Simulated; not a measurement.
## Run report: ZrBr, single-point calculation

ZrBr (R-3m, 4 atoms in the cell), computed with DFT r2SCAN, scalar-relativistic, plane waves, PAW, no spin polarisation.

The structure derives from an entry of the Crystallography Open Database. Figures and captions count atoms from 1; the log counts them from 0 in places.

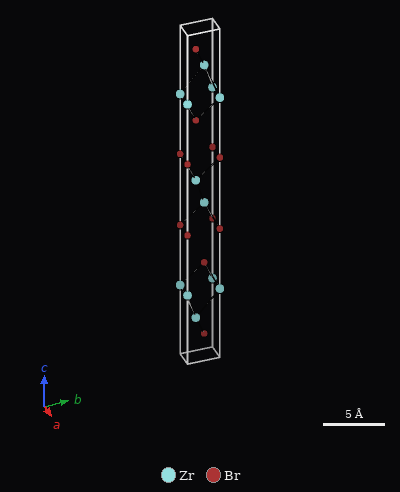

Figure 1. The structure (ball-and-stick view of the cell 3 times as large as that of the calculation, set on its symmetry axes, seen slightly off an axis). An atom can appear more than once, as a periodic image. Near neighbours in the periodic cell (some may lie outside the picture): Zr has 3 Br at 2.74 Å and 3 Zr at 3.13 Å; Br has 3 Zr at 2.74 Å.

Input file:
```yaml
crystal:
  lattice:
    - [1.7515513874, 1.011258665, 9.357]
    - [-1.7515513874, 1.011258665, 9.357]
    - [0.0, -2.02251733, 9.357]
  atoms:
    - { symbol: Zr, position: [0.2092, 0.2092, 0.2092] }
    - { symbol: Zr, position: [0.7908, 0.7908, 0.7908] }
    - { symbol: Br, position: [0.3917, 0.3917, 0.3917] }
    - { symbol: Br, position: [0.6083, 0.6083, 0.6083] }
basis:
  ecutwfc: 500
kpoints:
  mp_grid: { grid: [18, 18, 18] }
hamiltonian:
  xc: r2scan
scf:
  occupations: { method: gaussian, width: 0.15 }
output:
  forces: true
  stress: true
  eigenvalues: true
  write_density: true
  write_potential: true
  elf: true
  volumetric_format: npy
```

Run as:
```bash
dft run input.yaml --threads 1 --pin off --max-ram 2560MiB --backend cpu --events-out ev --progress --plain --runs-dir out
```

The program's output:
```
basis.fft_grid_basis auto: the FFT boxes are laid along the combinations [[1, -1, 0], [0, 1, 0], [0, -1, 1]] of the cell's own vectors, 3.503, 9.573 and 3.503 Å long. The dense box has 27×72×27 points. Along the cell's own vectors, as sized, it would have 72×72×72, 7.11 times as many. Of the 12 symmetry operations that the crystal satisfies within crystal.symmetry.tolerance (time reversal apart; of a slab, those that keep its plane) the dense box along the cell's own vectors carries 12, and the one as laid loses 8 of those. basis.fft_grid_basis: typed keeps the cell's own vectors: state it where this run's energies or levels are differenced outside the engine with another run's, or held beside a run that keeps those vectors. Those combinations have planes normal to reciprocal vector 3, as the cell's own vectors have. Each planar average written beside output.write_density, output.write_potential has a row for each plane of the box: 27. The volumetric files lie along those combinations, not along the cell's own vectors: a cube or XSF file states them, and fields.json those of NumPy files.
Engine: dft, aarch64-unknown-linux-gnu
Pseudopotentials: kind: paw
Pseudopotential: Zr, paw, valence charge 12, recommended cutoff 500 eV (meta_gga), Zr.paw
Pseudopotential: Br, paw, valence charge 7, recommended cutoff 500 eV (meta_gga), Br.paw
Functional definition: r2SCAN
  parameter k0 = 0.174
  parameter k1 = 0.065
  parameter a1 = 4.9479
  exchange = r2scan_x(k0 = k0, k1 = k1, a1 = a1)
  correlation = r2scan_c
Crystal: 4 atoms, lattice volume = 99.443 Å³
Basis set: ecut = 500 eV, 2531 PW (Γ), FFT grids on a1−a2, a2, −a2+a3, exchange–correlation on 108×288×108 points (64 copies of the dense FFT grid, shifted against one another)
Bands: 23, of which v1, the nominal top of the filled ones, is band 19 counted from 1 (18 counted from 0)
Symmetry: 12 space group operations
Space group: R-3m (ITA 166), of the structure as read, at distance tolerance 4.6e-5 Å
k-points: 580 of 5832
Non-local potential: Zr, projectors of the file, l = 0: 3, l = 1: 2, l = 2: 2, l = 3: 2
Non-local potential: Br, projectors of the file, l = 0: 2, l = 1: 2, l = 2: 2
PAW form: soft (Blöchl's): semilocal exchange-correlation on the pseudo side does not see the compensation charge
PAW frozen core: Zr, regenerated for the run's functional (the file was generated under x = pbe(κ = 0.804, μ = 0.2195149727645171), c = pbe(β = 0.06672455060314922))
PAW frozen core: Br, regenerated for the run's functional (the file was generated under x = pbe(κ = 0.804, μ = 0.2195149727645171), c = pbe(β = 0.06672455060314922))
PAW one-centre angular grid: Zr, 590 points (default); XC on 160 Gauss nodes
PAW one-centre angular grid: Br, 302 points (default); XC on 160 Gauss nodes
Initial density: superposition of atomic densities (neutral atoms: chi_scale 0, normalization atom), corrected by the library's trained network
Initial wavefunctions: pseudopotential atomic-orbital guess
Functional: x = r2scan, c = r2scan; τ floored in thin density (d = 2e-4 eV/Å³)
SCF iter   1: F=—  HF=-13980.379412 eV  |F-HF|=—  |Δ(HF+E_count)|=         —  Δρ=7.05e-3  dr2=8.77e-2  dr2_τ=2.63e-2  ethr=1.77e-3  ⟨swp⟩=5.8  Hψ=62982  notcnv=0
preconditioner: auto → LDOS  [metal: Δε(μ)=0.005 eV  Ē_g=5.838 eV  σ=0.150 eV  W_gap=0.02  n_scr=24 (ndim 8)  ℏωp=15.8 eV  f_vac=0.022  D(μ)=0.93/eV (n_scr^D=2)  β→1.0]
SCF iter   2: F=—  HF=-13980.488767 eV  |F-HF|=—  |Δ(HF+E_count)|=   1.09e-1  Δρ=5.81e-3  dr2=1.61e-1  dr2_τ=6.30e-3  ethr=2.31e-4  ⟨swp⟩=2.0  Hψ=30197  notcnv=0
SCF iter   3: F=—  HF=-13980.459740 eV  |F-HF|=—  |Δ(HF+E_count)|=   2.90e-2  Δρ=1.40e-3  dr2=4.55e-3  dr2_τ=1.26e-4  ethr=2.31e-4  ⟨swp⟩=2.0  Hψ=20019  notcnv=0
SCF iter   4: F=—  HF=-13980.459677 eV  |F-HF|=—  |Δ(HF+E_count)|=   6.37e-5  Δρ=4.54e-4  dr2=1.30e-4  dr2_τ=1.37e-5  ethr=1.20e-5  ⟨swp⟩=2.3  Hψ=23109  notcnv=0
SCF iter   5: F=—  HF=-13980.459811 eV  |F-HF|=—  |Δ(HF+E_count)|=   1.35e-4  Δρ=7.21e-5  dr2=6.91e-6  dr2_τ=3.72e-7  ethr=3.41e-7  ⟨swp⟩=2.0  Hψ=24003  notcnv=0
SCF iter   6: F=—  HF=-13980.459811 eV  |F-HF|=—  |Δ(HF+E_count)|=   8.93e-8  Δρ=2.13e-5  dr2=6.13e-7  dr2_τ=2.58e-8  ethr=1.82e-8  ⟨swp⟩=2.0  Hψ=20590  notcnv=0
SCF iter   7: F=-13980.459811 eV  HF=-13980.459811 eV  |F-HF|=9.20e-9  |Δ(HF+E_count)|=   2.08e-7  Δρ=5.89e-6  dr2=5.45e-8  dr2_τ=4.27e-9  ethr=2.63e-10  ⟨swp⟩=11.8  Hψ=109425  notcnv=0
SCF 1 converged in 7 iterations: F = -13980.459811 eV  dr2 = 5.45e-8
  greatest PAW one-centre occupation: 0.989 electrons in one spin orbital (limit 2), on the Zr atom at site 1 (counted from 0), in its partial waves of l = 0
```

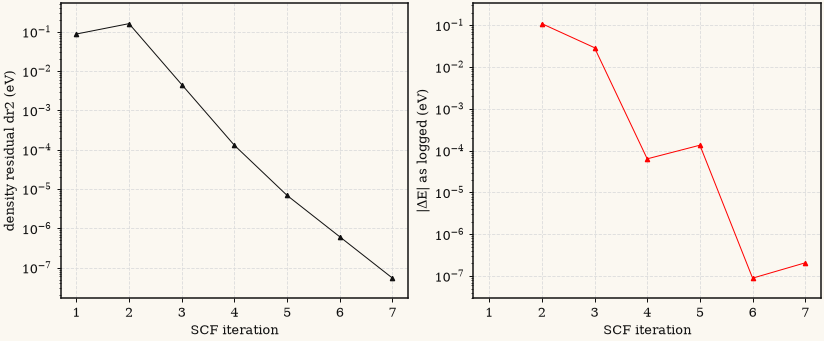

Figure 2. Convergence of the self-consistent field: density residual dr2 and size of the energy change against the SCF iteration. The residual falls almost steadily, with no more than small rises.

```
SCF converged after 7 iterations
Free energy (F): -13980.459811 eV
Harris-Foulkes:  -13980.459811 eV  (|F-HF|=9.20e-9)
Internal energy: -13980.449965 eV  (E = F + TS)
E sigma→0 (E₀):  -13980.454888 eV
Entropy (-TS):   -0.009847 eV (-2.462 meV/atom)
Fermi energy:    10.509215 eV
--- Per-component energies (eV) ---
  E_band       = -302.404579
  E_kinetic    = 933.021805
  E_local      = -2462.979982  (includes V_loc(G=0)·N_el)
  E_nonlocal   = 298.889285
  E_hartree    = 863.407044
  E_xc         = -813.686525
  E_vxc        = -650.925307  (∫ρ·V_xc dr)
  E_paw        = -10482.133787  (= ΣΔE_a)
  E_vpaw       = -182.774583  (= ΣTr[D̂ρ^β])
  E_aug_tail   = 0.000018  (compensation charges beyond the density's cutoff)
  E_vtau       = 35.545323  (kinetic-family band-sum trace: ∫τ·v_τ [+ j·A + Jᵃ·Aᵃ] dr)
  E_ewald      = -2316.321951
  E_core_change = -0.645871  (= ΣΔE_core)
  E_smearing   = -0.009847  (= −TS)
  E_closure    = 0.000000  (closes the sum)
  Σ components = -13980.459811   (vs F -13980.459811, Δ=0.00e0)
--- Forces (eV/Å), atoms counted from 1 ---
  atom   1  Zr    -0.00000000    -0.00000000    -0.59302626
  atom   2  Zr     0.00000000     0.00000000     0.59302626
  atom   3  Br    -0.00000000     0.00000000    -0.28935979
  atom   4  Br     0.00000000    -0.00000000     0.28935979
  max |Σ_I F_I| component: 5.55e-17 eV/Å
--- Stress (GPa, compression-positive) ---
        2.001898       0.000000      -0.000000
        0.000000       2.001898      -0.000000
       -0.000000      -0.000000       1.803633
  P = ⅓ Tr σ = 1.9358 GPa (19.358 kbar)
--- Band table (eV; the first three rows and the last of 580) ---
  k-point 0: bands = ["-40.9493", "-40.8565", "-18.5935", "-18.1085", "-18.0882", "-18.0882", "-17.9780", "-17.9780", "-7.8877", "-7.6685", "3.0959", "4.4294", "6.3091", "6.3091", "6.4713", "6.4713", "7.5321", "8.8468", "10.7353", "10.7353", "11.1271", "11.3540", "11.3540"]
  k-point 1: bands = ["-40.9476", "-40.8561", "-18.5890", "-18.1409", "-18.0919", "-18.0674", "-17.9886", "-17.9793", "-7.8677", "-7.6525", "3.1390", "4.4537", "6.1787", "6.2745", "6.2831", "6.4511", "7.6230", "8.8299", "10.6251", "10.7417", "11.1635", "11.3929", "11.3969"]
  k-point 2: bands = ["-40.9428", "-40.8550", "-18.5759", "-18.1918", "-18.1024", "-18.0518", "-18.0167", "-17.9830", "-7.8095", "-7.6061", "3.2628", "4.5199", "5.7899", "5.8599", "6.2110", "6.3896", "7.7867", "8.7851", "10.3646", "10.7792", "11.2073", "11.4968", "11.5192"]
  k-point 579: bands = ["-40.9493", "-40.8565", "-18.5934", "-18.1087", "-18.0882", "-18.0882", "-17.9780", "-17.9780", "-7.8588", "-7.6992", "3.4092", "3.9410", "6.3770", "6.3770", "6.3999", "6.3999", "8.1684", "8.4148", "10.7155", "10.7155", "11.1613", "11.3909", "11.3909"]
```

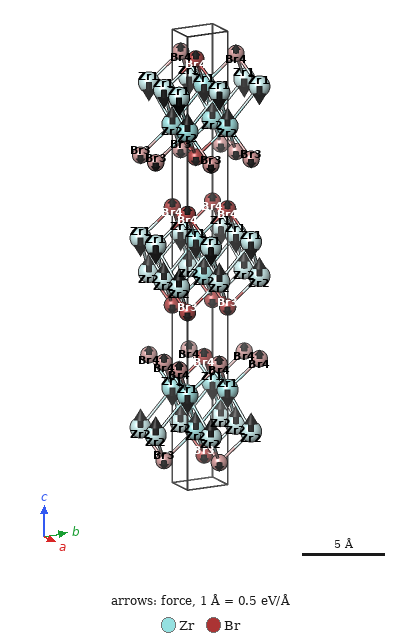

Figure 3. Forces on the atoms as black arrows (ball-and-stick view of the cell 3 times as large as that of the calculation, set on its symmetry axes, seen slightly off an axis; neighbours outside the cell are drawn fainter; atoms are numbered from 1 in the order of the input). The largest act on Zr1, Zr2 (0.59 eV/Å); Br3, Br4 (0.29 eV/Å). The geometry is not a stationary point of this energy.

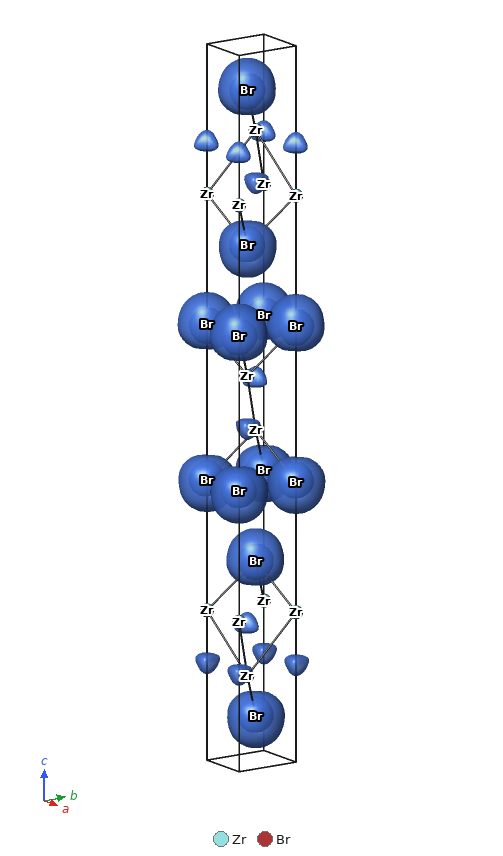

Figure 4. Isosurface of the ELF at 0.8 (blue), seen slightly off an axis. Only the valence region is drawn (cores and ρ < 0.01 e/Å³ removed). Sticks mark near contacts. The outline is the cell set on symmetry axes. Profiles from the grid: Zr–Br (2.74 Å): the ELF is about 0.30 at the midpoint; a polar contact without a shared pair, in a metal. Zr–Zr (3.13 Å): the ELF is about 0.20 at the midpoint; no shared electron pair. The fields are those of the smooth PAW valence density.

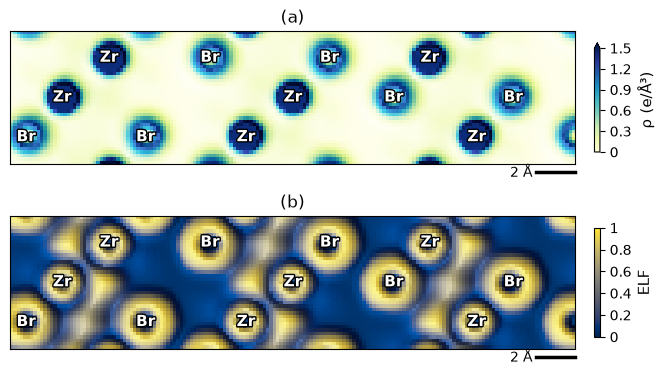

Figure 5. (a) valence pseudo-density; (b) ELF on the (110) plane of the conventional cell. Zr–Br (2.74 Å): ρ is about 0.32 e/Å³ halfway; the ELF is about 0.30 at the midpoint (a polar contact without a shared pair, in a metal). Zr–Zr (3.13 Å): the density is about 0.18 e/Å³ at the midpoint; the ELF is about 0.20 at the midpoint; no localised pair between them. Away from the nuclei the density in this plane falls to 0.008 e/Å³ at its lowest.The strong features right at Zr lie inside the PAW spheres (semicore, d or f shells) and say nothing about bonding.

Results in brief:

```json
{"quantity": "outcome", "value": "converged"}
{"quantity": "space group (tolerance 0.01 Å)", "value": "R-3m (166)"}
{"quantity": "electrons treated", "value": "38"}
{"quantity": "free energy", "value": "−13980.4598 eV"}
{"quantity": "Fermi energy", "value": "10.509 eV"}
{"quantity": "gap on the k-point mesh", "value": "none (metallic)"}
{"quantity": "pressure", "value": "1.94 GPa"}
{"quantity": "largest force (length of the vector)", "value": "0.593 eV/Å"}
{"quantity": "hardware", "value": "1 thread of Arm Neoverse V2, 24 GiB of memory available, shared host"}
{"quantity": "wall time", "value": "3.1 min"}
{"quantity": "peak memory", "value": "1.5 GiB"}
```
